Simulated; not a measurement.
**AlH₃O (triplet): trial inputs and their diagnosis at distance Al1–H4 along a hydrogen transfer = 1.919 Å**

2 inputs are run for AlH₃O (triplet) as typed; the log has to tell whether the result can be used and what must change.

Method: the settings change from run to run; program: unnamed code, Gaussian basis.

### 1 The system

The geometry derives from fragments relaxed apart (PBE0/def2-TZVP) and kept rigid, so it is no stationary point. A hydrogen atom is moved between rigid fragments.

5 atoms, charge 0, spin multiplicity 3.

Atoms are counted from 1 here; the program's logs count them from 0.

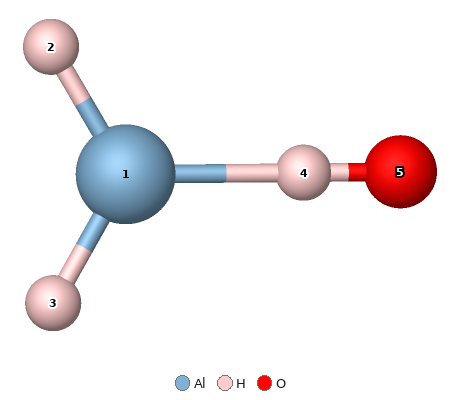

The geometry (aluminium light blue, hydrogen pink, oxygen red); atoms are numbered from 1 in the order of the file.

### 2 Input 1

The input, in.yaml:

```yaml
crystal:
  periodic: [false, false, false]
  atoms:
    - {symbol: Al, position_ang: [-1.038458, 0.000000, 0.000000]}
    - {symbol: H, position_ang: [-1.831382, 1.373384, 0.000000]}
    - {symbol: H, position_ang: [-1.831382, -1.373384, 0.000000]}
    - {symbol: H, position_ang: [0.880542, 0.000000, 0.000000]}
    - {symbol: O, position_ang: [1.926542, 0.000000, 0.000000]}
basis:
  gaussian: {orbitals: 6-31G, point_charges: [{charge: 0.50, position_ang: [5.850, -0.066, -0.335]}]}
magnetization: {spin_polarized: false, initial_magnetization: 2}
correlation: {method: fic_mrcisd_q, electrons: outside_noble_gas, active_space: {window: {electrons: 4, orbitals: 4}, states: [{multiplicity: 3, irrep: E1u, weights: [1]}]}}
scf: {lower_state_search: full}
```

On the command line:

```sh
dft run in.yaml --threads 1 --pin off --events-out ev --progress --plain --max-ram 2393MiB
```

Output:

```text
Functional definition: HF
  name "HF"
  cite "Fock, Z. Phys. 61, 126 (1930) doi:10.1007/BF01340294"
  parent pbe
  exchange = exact_x
  correlation = 0
548 factors; integrals over basis functions are off by at most 8.1e-8 eV
mean field evaluation 1: about -8647.8514 eV, gradient 5.0e1 eV
mean field evaluation 2: about -8647.8552 eV, gradient 5.0e1 eV
mean field evaluation 4: about -8661.4611 eV, gradient 1.2e1 eV
mean field evaluation 8: about -8662.2521 eV, gradient 4.7e-1 eV
mean field evaluation 16: about -8662.2524 eV, gradient 3.0e-3 eV
mean field evaluation 32: about -8662.2611 eV, gradient 2.1e-3 eV
mean field evaluation 64: about -8662.2524 eV, gradient 2.9e-6 eV
mean field evaluation 96: about -8653.5082 eV, gradient 1.2e0 eV
mean field evaluation 128: about -8662.2424 eV, gradient 1.9e0 eV
mean field evaluation 160: about -8662.2524 eV, gradient 3.8e-4 eV
mean field evaluation 192: about -8662.2611 eV, gradient 2.1e-5 eV
mean field evaluation 224: about -8638.6558 eV, gradient 4.6e1 eV
mean field evaluation 256: about -8660.6805 eV, gradient 1.6e1 eV
mean field -8662.26111192 eV, -318.3322243715 hartree, gradient 5.1e-6 eV, S^2 2.000000; 13 other end points of the search recorded, 0 dependent functions left out
reference -8662.26111192 eV, -318.3322243715 hartree; 13, 11 occupied and 15, 17 virtual orbitals, 548 factors
Error: the irrep E1u is not accepted for these orbitals, which take A, or 1 to 1
```

It took 0.42 s on 1 thread of AMD EPYC 9R45, shared host.

Diagnosis: The run stopped with an error. The symmetry label isn't in the molecule's group. Fix: name an irrep that the log lists.

### 3 Input 2

The input, in.yaml:

```yaml
crystal:
  periodic: [false, false, false]
  atoms:
    - {symbol: Al, position_ang: [-1.531382, 1.673384, 0.300000]}
    - {symbol: H, position_ang: [-1.831382, 1.373384, 0.000000]}
    - {symbol: H, position_ang: [-1.831382, -1.373384, 0.000000]}
    - {symbol: H, position_ang: [0.880542, 0.000000, 0.000000]}
    - {symbol: O, position_ang: [1.926542, 0.000000, 0.000000]}
basis:
  gaussian: {orbitals: STO-3G}
magnetization: {spin_polarized: false, initial_magnetization: 2}
hamiltonian: {xc: hf}
scf: {lower_state_search: off}
output: {orbitals: {seedname: orbitals}}
```

Same command.

Output:

```text
Functional definition: HF
  name "HF"
  cite "Fock, Z. Phys. 61, 126 (1930) doi:10.1007/BF01340294"
  parent pbe
  exchange = exact_x
  correlation = 0
these checks for a lower state are left out or cut short: stability, starts, cluster_reference, orbital_swaps, neighbouring_geometries, increment
195 factors; integrals over basis functions are off by at most 5.6e-5 eV
mean field evaluation 1: about -8489.1762 eV, gradient 3.5e1 eV
mean field evaluation 2: about -8489.1959 eV, gradient 3.5e1 eV
mean field evaluation 4: about -8492.7167 eV, gradient 2.3e1 eV
mean field evaluation 8: about -8483.5337 eV, gradient 3.8e1 eV
mean field evaluation 16: about -8500.0650 eV, gradient 7.7e-2 eV
mean field -8500.06747772 eV, -312.3717182537 hartree, gradient 2.0e-6 eV, S^2 2.000000; 0 other end points of the search recorded, 0 dependent functions left out
reference -8500.06747772 eV, -312.3717182537 hartree; 13, 11 occupied and 4, 6 virtual orbitals, 195 factors
Total energy: -8500.06747772 eV, -312.3717182537 hartree
Checks for a lower state left out: stability, starts, cluster_reference, orbital_swaps, neighbouring_geometries, increment
```

It took 0.06 s on 1 thread of AMD EPYC 9R45, shared host.

**Diagnosis.** The run converged, which proves nothing about the input. One atom lies on top of another. The shortest distance is 0.52 Å, against 1.05 Å in the geometry of step 1. Its energy belongs to another geometry. Fix: restore its position.

### 4 Summary

| input | level | ended | cause | time |
| --- | --- | --- | --- | --- |
| 1 | MRCISD+Q(4,4)/6-31G | stopped by an error | the symmetry label isn't in the molecule's group | 0.42 s |
| 2 | HF/STO-3G | converged | one atom lies on top of another | 0.06 s |

1 stopped by an error, 1 converged. The input that converges on a wrong geometry or spin is the dangerous one: no error points at it, so geometry and ⟨S²⟩ have to be checked.
